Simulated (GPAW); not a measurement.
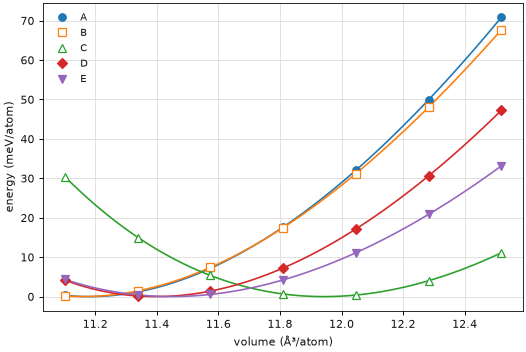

Plotted: energy against volume, with one curve for each functional, for Cu (space group Fm-3m). The labels are replaced by letters. In alphabetical order the cases are: M06-L + D3; PBE; PBEsol + D4; SCAN; revPBE + D3.

Calculation (GPAW 26.7.0): PAW DFT in plane waves, on a grid or in atomic orbitals, no spin polarisation; energies at scaled volumes of the given cell, shape and fractions fixed, counted from the fit's minimum, third-order Birch-Murnaghan fit. All runs: no spin polarisation.

```json
{"setting": "k mesh", "value": "13×13×13"}
{"setting": "occupations", "value": "Fermi–Dirac"}
{"setting": "smearing width", "value": "0.05 eV"}
{"setting": "wave cutoff", "value": "600 eV"}
```

Which letter stands for which functional?

A: PBEsol + D4; B: revPBE + D3; C: PBE; D: SCAN; E: M06-L + D3.

Note: the fit and the printed pressures don't fully agree, or the minimum lies near the end of the range (SCAN, M06-L + D3); outside data set cut short (PBE).

Time and hardware: 5 timed runs behind this needed 29 s to 4.7 min of wall time each (median 66 s), on one thread of various AMD EPYC, Arm Neoverse and Intel Xeon processors. The hosts were shared, so the times are rough.
